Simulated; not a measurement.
# Al₂Fe: what the fields show

Input file:

```
crystal:
  lattice:
    - [-1.5366442153, 1.5366442153, 4.1344237112]
    - [1.5366442153, -1.5366442153, 4.1344237112]
    - [1.5366442153, 1.5366442153, -4.1344237112]
  atoms:
    - { symbol: Al, position: [0.6593576068, 0.6593576068, 0.0] }
    - { symbol: Al, position: [0.3406423932, 0.3406423932, 0.0] }
    - { symbol: Fe, position: [0.0, 0.0, 0.0] }
basis:
  ecutwfc: 420
kpoints:
  mp_grid: { grid: [16, 16, 16] }
hamiltonian:
  xc: pbe
scf:
  occupations: { method: gaussian, width: 0.01 }
output:
  forces: true
  stress: true
  eigenvalues: true
  write_density: true
  write_potential: true
  elf: true
  volumetric_format: npy
relax:
  adjacent_minimum: "off"
  f_tol: 0.01
  max_steps: 60
  cell: { stress_tol: 0.1 }
```

Command:

```sh
dft run input.yaml --threads 1 --pin off --max-ram 2560MiB --backend cpu --events-out ev --progress --plain --runs-dir out
```

Below, planes, directions and counts refer to the conventional cell (a = 3.00 Å, b = 3.00 Å, c = 8.51 Å, α = 90.00°, β = 90.00°, γ = 90.00°).

The fields are those of the relaxed geometry.

Space group I4/mmm; a structure from a database of computed crystals, not necessarily the ambient phase; computed without spin polarisation.

All numbers below come from DFT PBE, scalar-relativistic, plane waves, PAW.

The density is the valence pseudo-density of a PAW calculation; it isn't the true density close to the nuclei.

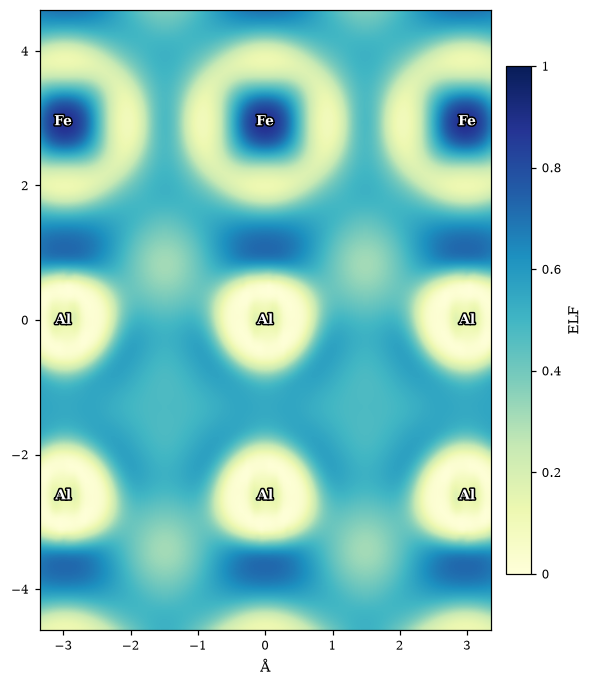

Figure 1. ELF on the (100) plane of the conventional cell.

What do the fields say about this system?

Answer. The plane passes through Al and Fe nuclei.
Al–Al (2.61 Å): the ELF reaches about 0.55 near the midpoint.
The features right at Fe lie inside the PAW spheres, where the map follows smoothed inner orbitals and isn't to be read closely.

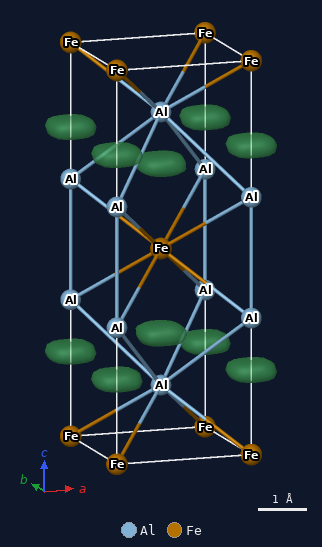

Figure 2. Isosurface of the ELF at 0.65 (green), seen slightly off an axis. Only the valence region is drawn (cores and ρ < 0.01 e/Å³ removed). Sticks mark near contacts.

Identify the bonds, lone pairs and shells in this picture.

Answer. The ELF exceeds this value in four pockets between the atoms, centred on no nucleus (multi-centre or interstitial), counted in one cell of 6 atoms. Any copies at cell faces, edges or corners count once. Profiles from the grid: Al–Fe (2.49 Å): the ELF is about 0.40 at the midpoint.

The PBE cell relaxation behind this (3 atoms in its input) took 82 s on one thread of Intel Xeon at 2.7 GHz, with a peak memory of 0.53 GiB. The host was shared, and the program was a development build.
